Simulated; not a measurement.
# Structure of Ba₂CdS₃

Ba₂CdS₃ in the orthorhombic space group Pnma, with a = 8.839 Å, b = 4.305 Å and c = 17.077 Å. Cell and atoms were relaxed with PBEsol.

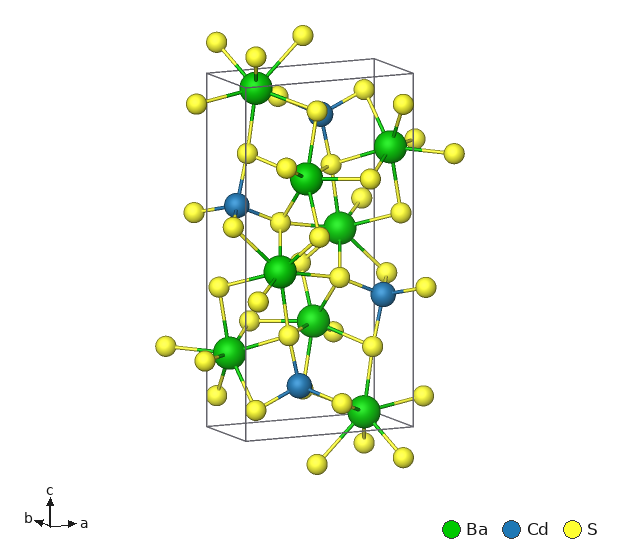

The frame is the conventional cell. Atoms beyond the cell are drawn where they complete the neighbours of those inside.

**How many S atoms surround each Ba, and how far away?** Seven S, 3.08–3.41 Å away.

**How many S atoms surround each Cd, and how are they arranged?** Four S, at the corners of a tetrahedron, 2.51–2.55 Å away.

Whether Ba₂CdS₃ takes this structure at room conditions isn't tested here.

The run (cell relaxation, PBEsol, Ba2CdS3, 24 atoms, k-mesh 3×6×2, cutoff 420 eV) took 68 s on 4 threads of Intel Xeon 6975P-C (Granite Rapids), shared host.
